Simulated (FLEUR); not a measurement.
# Collinear magnetic orders of PrBi with FLEUR, part 2 of 2

A self-consistent run ends on one state, which hangs on the start. Several orders of PrBi are started in FLEUR and their energies compared.

FLEUR MaX-R8.1; PBE with U = 6.7 eV, J = 0.7 eV on Pr f; all-electron FLAPW, Dirac cores, scalar-relativistic bands.

So far. Step 2 (Start 1: ferro +): After 34 cycles the largest moment stands at 1.97 μB.

The database entry behind the starting cell differs from later determinations by our own check (0.1 to 0.3 % short, probably kX units), so it need not match the best structure at ambient conditions.

## Step 3: Run 2 (antiferro q=(0,0,1/2) +-)

An opposed order shows whether neighbours prefer unlike signs.

This order needs a doubled cell of 4 atoms. The mesh is halved along the doubled vector, so that both cells sample the same points. The k list default-1 (kpts.xml, not shown) is a Γ-centred 6×6×3 mesh.

Input file inp.xml:

```
<?xml version="1.0" encoding="UTF-8" standalone="no"?>
<fleurInput fleurInputVersion="0.39">
   <comment>
      PrBi
   </comment>
   <calculationSetup>
      <cutoffs Kmax="3.6" Gmax="10.8" GmaxXC="10.8" numbands="0"/>
      <scfLoop itmax="130" minDistance="0.0001" maxIterBroyd="15" imix="Anderson" alpha="0.05" precondParam="0.0" spinf="2.0" sdNocoIR="T"/>
      <coreElectrons ctail="T" frcor="F" kcrel="0" coretail_lmax="0"/>
      <xcFunctional name="pbe" relativisticCorrections="F"/>
      <magnetism jspins="2"/>
      <soc l_soc="F" theta="0.0" phi="0.0" spav="F"/>
      <expertModes spex="0" secvar="F"/>
      <geometryOptimization l_f="F" forcealpha="1.0" forcemix="BFGS" epsdisp="0.00001" epsforce="0.00001"/>
      <ldaU l_linMix="F" mixParam="0.05" spinf="1.0"/>
   </calculationSetup>
   <cell>
      <bzIntegration valenceElectrons="56.0" mode="hist" fermiSmearingEnergy="0.00183747">
         <kPointListSelection listName="default-1"/>
         <xi:include xmlns:xi="http://www.w3.org/2001/XInclude" href="kpts.xml"> </xi:include>
      </bzIntegration>
      <xi:include xmlns:xi="http://www.w3.org/2001/XInclude" href="sym.xml"> </xi:include>
      <bulkLattice scale="1.0">
         <bravaisMatrix>
            <row-1>    0.0000000000000000     6.0924770257103997     6.0924770257103997</row-1>
            <row-2>    6.0924770257103997     0.0000000000000000     6.0924770257103997</row-2>
            <row-3>   12.1849540514207995    12.1849540514207995     0.0000000000000000</row-3>
         </bravaisMatrix>
      </bulkLattice>
   </cell>
   <atomSpecies>
      <species name="Praseodymi2.001" element="Pr" atomicNumber="59">
         <mtSphere radius="2.8" gridPoints="925" logIncrement="0.014"/>
         <atomicCutoffs lmax="10" lnonsphr="8"/>
         <electronConfig flipSpins="F">
            <coreConfig>(1s1/2) (2s1/2) (2p1/2) (2p3/2) (3s1/2) (3p1/2) (3p3/2) (4s1/2) (3d3/2) (3d5/2) (4p1/2) (4p3/2) (4d3/2) (4d5/2)</coreConfig>
            <valenceConfig>(5s1/2) (5p1/2) (5p3/2) (6s1/2) (4f5/2) (4f7/2)</valenceConfig>
            <stateOccupation state="(4f5/2)" spinUp="0.7862142857143" spinDown="0.4995"/>
            <stateOccupation state="(4f7/2)" spinUp="1.7142857142857" spinDown="0.0"/>
         </electronConfig>
         <energyParameters s="6" p="6" d="5" f="4"/>
         <ldaU l="3" U="6.7" J="0.7" l_amf="F"/>
         <lo type="SCLO" l="0" n="5" eDeriv="0"/>
         <lo type="SCLO" l="1" n="5" eDeriv="0"/>
      </species>
      <species name="Praseodymi-2.001" element="Pr" atomicNumber="59">
         <mtSphere radius="2.8" gridPoints="925" logIncrement="0.014"/>
         <atomicCutoffs lmax="10" lnonsphr="8"/>
         <electronConfig flipSpins="F">
            <coreConfig>(1s1/2) (2s1/2) (2p1/2) (2p3/2) (3s1/2) (3p1/2) (3p3/2) (4s1/2) (3d3/2) (3d5/2) (4p1/2) (4p3/2) (4d3/2) (4d5/2)</coreConfig>
            <valenceConfig>(5s1/2) (5p1/2) (5p3/2) (6s1/2) (4f5/2) (4f7/2)</valenceConfig>
            <stateOccupation state="(4f5/2)" spinUp="0.4995" spinDown="0.7862142857143"/>
            <stateOccupation state="(4f7/2)" spinUp="0.0" spinDown="1.7142857142857"/>
         </electronConfig>
         <energyParameters s="6" p="6" d="5" f="4"/>
         <ldaU l="3" U="6.7" J="0.7" l_amf="F"/>
         <lo type="SCLO" l="0" n="5" eDeriv="0"/>
         <lo type="SCLO" l="1" n="5" eDeriv="0"/>
      </species>
      <species name="Bismuth (Bi)" element="Bi" atomicNumber="83">
         <mtSphere radius="2.8" gridPoints="925" logIncrement="0.015"/>
         <atomicCutoffs lmax="10" lnonsphr="8"/>
         <electronConfig flipSpins="F">
            <coreConfig>(1s1/2) (2s1/2) (2p1/2) (2p3/2) (3s1/2) (3p1/2) (3p3/2) (4s1/2) (3d3/2) (3d5/2) (4p1/2) (4p3/2) (5s1/2) (4d3/2) (4d5/2) (5p1/2) (5p3/2) (4f5/2) (4f7/2)</coreConfig>
            <valenceConfig>(6s1/2) (5d3/2) (5d5/2) (6p1/2) (6p3/2)</valenceConfig>
            <stateOccupation state="(6p1/2)" spinUp="0.500000" spinDown="0.500000"/>
            <stateOccupation state="(6p3/2)" spinUp="1.000000" spinDown="1.000000"/>
         </electronConfig>
         <energyParameters s="6" p="6" d="6" f="5"/>
         <lo type="SCLO" l="2" n="5" eDeriv="0"/>
      </species>
   </atomSpecies>
   <atomGroups>
      <atomGroup species="Praseodymi2.001">
         <relPos label="                   1">.0000000000 .0000000000 .0000000000</relPos>
         <force calculate="T" relaxXYZ="TTT"/>
      </atomGroup>
      <atomGroup species="Praseodymi-2.001">
         <relPos label="                   2">.0000000000 .0000000000 1.000/2.000</relPos>
         <force calculate="T" relaxXYZ="TTT"/>
      </atomGroup>
      <atomGroup species="Bismuth (Bi)">
         <relPos label="                   3">1.000/2.000 1.000/2.000 1.000/4.000</relPos>
         <relPos label="                   4">1.000/2.000 1.000/2.000 -1.000/4.000</relPos>
         <force calculate="T" relaxXYZ="TTT"/>
      </atomGroup>
   </atomGroups>
   <output dos="F" band="F" slice="F">
      <bandDOS minEnergy="-.5*Htr" maxEnergy="0.5*Htr" sigma="0.015" storeEVData="T"/>
      <plotting iplot="0" polar="F">
         <plot TwoD="T" vec1="  1.0  0.0  0.0" vec2="  0.0  1.0  0.0" vec3="  0.0  0.0  1.0" zero="  0.0  0.0  0.0" file="plot"/>
      </plotting>
      <moessbauerParams electricFieldGradient="F" isomerShift="F" coreHyperfine="F" valenceHyperfine="F"/>
   </output>
</fleurInput>
```

Input file crystal.txt:

```
PrBi
&input film=F cartesian=F /
0.00000000000  3.22400000000  3.22400000000
3.22400000000  0.00000000000  3.22400000000
6.44800000000  6.44800000000  0.00000000000
1.8897261246
1.0 1.0 1.0

4
59 0.00000000000  0.00000000000  0.00000000000 : 2.001
59 0.00000000000  0.00000000000  0.50000000000 : -2.001
83 0.50000000000  0.50000000000  0.25000000000
83 0.50000000000  0.50000000000  0.75000000000

&kpt div1=6 div2=6 div3=3 gamma=T /
```

On the command line:

```sh
$ OMP_NUM_THREADS=1 inpgen -f crystal.txt > inpgen.log  # inp.xml is then edited as shown
$ OMP_NUM_THREADS=1 mpirun -n 4 fleur_MPI > fleur.log
```

The log of the run:

```text
[banner, memory and clock lines left out]
Welcome to FLEUR        (www.flapw.de)
      MaX-Release 8.1          (www.max-centre.eu)

 ========== k-point set info ==========
 Selected k-point list: default-1
 k-point list type: mesh
 0 x 0 x 0
 Number of k points: 36

 ------------Calculation Setup---------------------------
 Number of PE/node        :            4
 Number of OMP-threads    :            1
 k-points in parallel     :            4
 pe's per k-point         :            1
 No of k-point loops      :            9
 Eigenvalue solver        :       lapack
 Number of basis functions:          763
 Approximate size of matrices (H+S) per k-point:         0.009 GB
 Iteration:     1   Distance:      25.42958845 me/bohr^3
 Iteration:     2   Distance:      21.51539861 me/bohr^3
 Iteration:     3   Distance:      19.77031836 me/bohr^3
 Iteration:     4   Distance:      12.64994857 me/bohr^3
 Iteration:     5   Distance:      11.46669757 me/bohr^3
 Iteration:     6   Distance:       1.76218717 me/bohr^3
 Iteration:     7   Distance:       1.37900680 me/bohr^3
 Iteration:     8   Distance:       0.56146097 me/bohr^3
 Iteration:     9   Distance:       0.53219463 me/bohr^3
 Iteration:    10   Distance:       0.14531883 me/bohr^3
[... 54 iterations left out ...]
 Iteration:    65   Distance:       0.00013152 me/bohr^3
 Iteration:    66   Distance:       0.00012945 me/bohr^3
 Iteration:    67   Distance:       0.00013714 me/bohr^3
 Iteration:    68   Distance:       0.00011403 me/bohr^3
 Iteration:    69   Distance:       0.00010025 me/bohr^3
 Iteration:    70   Distance:       0.00011518 me/bohr^3
 Iteration:    71   Distance:       0.00011579 me/bohr^3
 Iteration:    72   Distance:       0.00011352 me/bohr^3
 Iteration:    73   Distance:       0.00010213 me/bohr^3
 Iteration:    74   Distance:       0.00009879 me/bohr^3

 ********************************************************************
 Run finished successfully
 Stop message:
   all done
 ********************************************************************

--- out.xml (last complete iteration) ---
<iteration numberForCurrentRun="   74" overallNumber="   74">
         [... left out ...]
         <bandgap value="0.0303576629" units="eV"/>
         <sumValenceSingleParticleEnergies value="-15.2387656551" units="Htr"/>
         <FermiEnergy value="0.2971386582" units="Htr"/>
         <valenceDensity>
            <mtCharges spin="1">
               <mtCharge atomType="1" total="6.3749229" s="1.0379402" p="2.8953394" d="0.4187784" f="2.0211001"/>
               <mtCharge atomType="2" total="4.3231323" s="1.0337735" p="2.8840028" d="0.3714233" f="0.0320837"/>
               <mtCharge atomType="3" total="6.7742892" s="0.7742844" p="1.0243985" d="4.9687451" f="0.0053126"/>
            </mtCharges>
            <mtCharges spin="2">
               <mtCharge atomType="1" total="4.3231321" s="1.0337735" p="2.8840028" d="0.3714231" f="0.0320837"/>
               <mtCharge atomType="2" total="6.3749231" s="1.0379402" p="2.8953394" d="0.4187786" f="2.0211001"/>
               <mtCharge atomType="3" total="6.7742892" s="0.7742844" p="1.0243985" d="4.9687451" f="0.0053126"/>
            </mtCharges>
            <spinDependentCharge spin="1" total="28.0000000" interstitial="3.7533664" mtSpheres="24.2466337"/>
            <spinDependentCharge spin="2" total="28.0000000" interstitial="3.7533663" mtSpheres="24.2466337"/>
            <totalCharge value="56.0000000000"/>
         </valenceDensity>
         [... left out ...]
         <magneticMomentsInMTSpheres units="muBohr">
            <globalMagMoment atomType="1" vec="0.00000   0.00000   2.05179"/>
            <localMagMoment atomType="1" vec="0.00000   0.00000   2.05179"/>
            <globalMagMoment atomType="2" vec="0.00000   0.00000  -2.05179"/>
            <localMagMoment atomType="2" vec="0.00000   0.00000  -2.05179"/>
            <globalMagMoment atomType="3" vec="0.00000   0.00000   0.00000"/>
            <localMagMoment atomType="3" vec="0.00000   0.00000   0.00000"/>
         </magneticMomentsInMTSpheres>
         [... left out ...]
         <totalEnergy value="   -61648.7337202061" units="Htr">
            <sumOfEigenvalues value="   -38142.5104225700">
               <coreElectrons value="-38127.2716569149"/>
               <valenceElectrons value="-15.2387656551"/>
            </sumOfEigenvalues>
            <densityCoulombPotentialIntegral value="-106910.6446541238"/>
            <densityEffectivePotentialIntegral value="-108520.6760658417"/>
            <chargeDenXCDenIntegral value="-1230.9221919062"/>
            <FockExchangeEnergyValence value="0.0000000000"/>
            <FockExchangeEnergyCore value="0.0000000000"/>
         [... left out ...]
            <dftUCorrection value="-0.4048385464"/>
            <tkbTimesEntropy value="0.0003808870"/>
            <freeEnergy value="-61648.7341010931"/>
            <extrapolationTo0K value="-61648.7339106496"/>
         </totalEnergy>
         [... left out ...]
         <ldaUDensityMatrixConvergence>
            <distance spin="1" distance="0.000017"/>
            <distance spin="2" distance="0.000017"/>
         </ldaUDensityMatrixConvergence>
         <densityConvergence units="me/bohr^3">
            <chargeDensity spin="1" distance="0.0000636950"/>
            <chargeDensity spin="2" distance="0.0000635062"/>
            <overallChargeDensity distance="0.0000801349"/>
            <spinDensity distance="0.0000987855"/>
         </densityConvergence>
      </iteration>
```

Elapsed: 5.7 min, on 4 MPI ranks of Intel Xeon Platinum 8488C (Sapphire Rapids), shared host; peak memory 0.58 GiB.

Spin moment in the muffin-tin sphere by atom:

| atom | spin moment in the muffin-tin sphere (μB) |
| --- | --- |
| Pr1 | 2.05 |
| Pr2 | -2.05 |
| Bi3 | 0.00 |
| Bi4 | 0.00 |

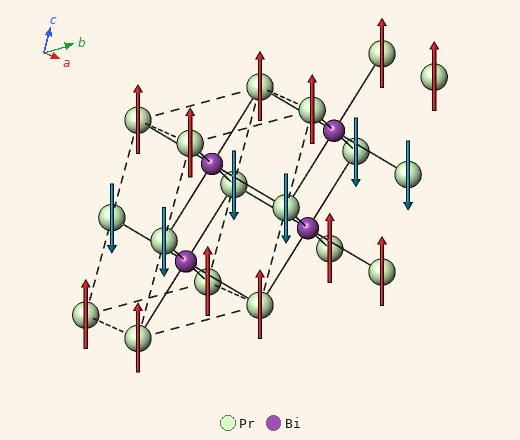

Spin moment in the muffin-tin sphere as arrows, the longest 2.05 μB. Up and down stand for the sign. Arrows give size and sign along the axis of quantisation, drawn up and down the page. The two directions have two colours. Bonds to atoms that aren't drawn are left out. 1×2×1 cells are drawn. Some periodic images of atoms are drawn too.

This step gave:

- free energy: -1677547.5152 eV
- program's band gap on this mesh (in a metal only a level spacing): 0.03036 eV
- magnetization: 0 μB
- final state: antiferromagnetic

It lies 1748 meV a seeded atom under the first start (under a U so large a difference can come mostly from another filling of the orbitals), and its largest moment is 2.05 μB against 1.97 μB.

## Step 4: Order 3, typed as antiferro q=(0,1/2,1/2) +-

An opposed order shows whether neighbours prefer unlike signs.

The cell is doubled to 4 atoms to hold this order. The mesh is halved along the doubled vector, so that both cells sample the same points. The k list default-1 (kpts.xml, not shown) is a Γ-centred 6×3×6 mesh.

inp.xml, as its differences from that of step 3:

```diff
@@ -25,4 +25,4 @@
             <row-1>    0.0000000000000000     6.0924770257103997     6.0924770257103997</row-1>
-            <row-2>    6.0924770257103997     0.0000000000000000     6.0924770257103997</row-2>
-            <row-3>   12.1849540514207995    12.1849540514207995     0.0000000000000000</row-3>
+            <row-2>   12.1849540514207995     0.0000000000000000    12.1849540514207995</row-2>
+            <row-3>   12.1849540514207995     6.0924770257103997     6.0924770257103997</row-3>
          </bravaisMatrix>
@@ -78,3 +78,3 @@
       <atomGroup species="Praseodymi-2.001">
-         <relPos label="                   2">.0000000000 .0000000000 1.000/2.000</relPos>
+         <relPos label="                   2">.0000000000 1.000/2.000 .0000000000</relPos>
          <force calculate="T" relaxXYZ="TTT"/>
@@ -82,4 +82,7 @@
       <atomGroup species="Bismuth (Bi)">
-         <relPos label="                   3">1.000/2.000 1.000/2.000 1.000/4.000</relPos>
-         <relPos label="                   4">1.000/2.000 1.000/2.000 -1.000/4.000</relPos>
+         <relPos label="                   3">1.000/2.000 .0000000000 1.000/2.000</relPos>
+         <force calculate="T" relaxXYZ="TTT"/>
+      </atomGroup>
+      <atomGroup species="Bismuth (Bi)">
+         <relPos label="                   4">1.000/2.000 1.000/2.000 1.000/2.000</relPos>
          <force calculate="T" relaxXYZ="TTT"/>
```

Input file crystal.txt:

```
PrBi
&input film=F cartesian=F /
0.00000000000  3.22400000000  3.22400000000
6.44800000000  0.00000000000  6.44800000000
6.44800000000  3.22400000000  3.22400000000
1.8897261246
1.0 1.0 1.0

4
59 0.00000000000  0.00000000000  0.00000000000 : 2.001
59 0.00000000000  0.50000000000  0.00000000000 : -2.001
83 0.50000000000  0.00000000000  0.50000000000
83 0.50000000000  0.50000000000  0.50000000000

&kpt div1=6 div2=3 div3=6 gamma=T /
```

The log of the run:

```text
[banner, memory and clock lines left out]
Welcome to FLEUR        (www.flapw.de)
      MaX-Release 8.1          (www.max-centre.eu)

 ========== k-point set info ==========
 Selected k-point list: default-1
 k-point list type: mesh
 0 x 0 x 0
 Number of k points: 36

 [... set-up left out ...]
 Iteration:     1   Distance:      25.42218094 me/bohr^3
 Iteration:     2   Distance:      21.52102270 me/bohr^3
 Iteration:     3   Distance:      19.76005505 me/bohr^3
 Iteration:     4   Distance:      12.65303299 me/bohr^3
 Iteration:     5   Distance:      18.95425738 me/bohr^3
[...]
[... left out ...]
            <freeEnergy value="-61648.7340898446"/>
            <extrapolationTo0K value="-61648.7338932167"/>
         </totalEnergy>
         [... left out ...]
         <ldaUDensityMatrixConvergence>
            <distance spin="1" distance="0.000086"/>
            <distance spin="2" distance="0.000086"/>
         </ldaUDensityMatrixConvergence>
         <densityConvergence units="me/bohr^3">
            <chargeDensity spin="1" distance="0.0005570071"/>
            <chargeDensity spin="2" distance="0.0005580106"/>
            <overallChargeDensity distance="0.0007835996"/>
            <spinDensity distance="0.0007932447"/>
         </densityConvergence>
      </iteration>
```

Run time: 11 min. Hardware: 4 MPI ranks; peak memory 0.58 GiB.

The run stopped without converging, so none of its numbers is a property of the system.

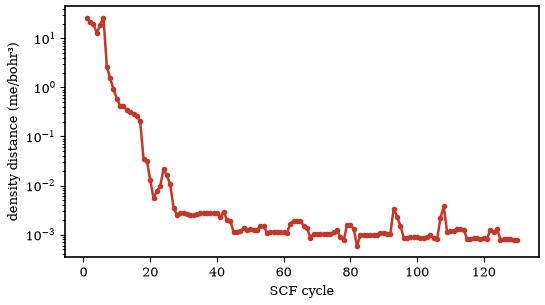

Distance of input and output densities by cycle.

After 130 cycles the density distance stands at 7.9e-4 me/bohr³, above the threshold of 0.0001.

## Step 5: Energies of the orders

Free energies are divided by the number of seeded atoms, so that cells of unlike size compare. Wavevectors q in the names are fractions of the primitive cell's reciprocal vectors.

Orders:

| start | final state | typed order kept | energy over the lowest (meV a seeded atom) | largest sphere moment (μB) | net moment (μB a primitive cell) | mesh matched | CPU time (s) |
| --- | --- | --- | --- | --- | --- | --- | --- |
| ferro + | ferromagnetic, with opposed induced moments | yes | 1748 | 1.973 | 1.962 | yes | 106.9 |
| antiferro q=(0,0,1/2) +- | antiferromagnetic | yes | 0 | 2.052 | 0 | yes | 1359 |

Eigenvalues of the occupation matrices of the first corrected atom:

| start | majority spin | minority spin |
| --- | --- | --- |
| ferro + | 0.99 0.31 0.31 0.31 0.01 0.01 0.01 | 0.01 0.01 0.01 0.00 0.00 0.00 0.00 |
| antiferro q=(0,0,1/2) +- | 0.98 0.98 0.02 0.01 0.01 0.00 0.00 | 0.01 0.01 0.01 0.00 0.00 0.00 0.00 |

## Step 6: What came out

| Quantity | Value |
| --- | --- |
| moments, largest by run | 1.97, 2.05 μB |
| spread of the energies | 1748 meV a seeded atom |

**Reading.** No order can be named lowest. Under a U these runs seem to end in unlike orbital states: the occupations of the corrected shell differ between them, or their energies lie too far apart for exchange. The differences are then no exchange energies. Open f shells have many stationary orbital fillings, so the state need not be the lowest, and spin-only moments miss the orbital part.

[Logs and program files are shortened in this print: banners, set-up blocks, solver, clock and traceback lines can be left out without a mark of their own.]

[Logs are printed without paths, hosts, clocks, repeated set-up lines and the standing remarks that a program may print on its own settings, such as how far it seeks lower states.]

[Hosts, paths, dates, database ids (printed as entryN), source tags and the programs' standing remarks are cut or masked in the printed files.]

[Where a cell is said to come from a database of computed structures, the database is the Materials Project.]
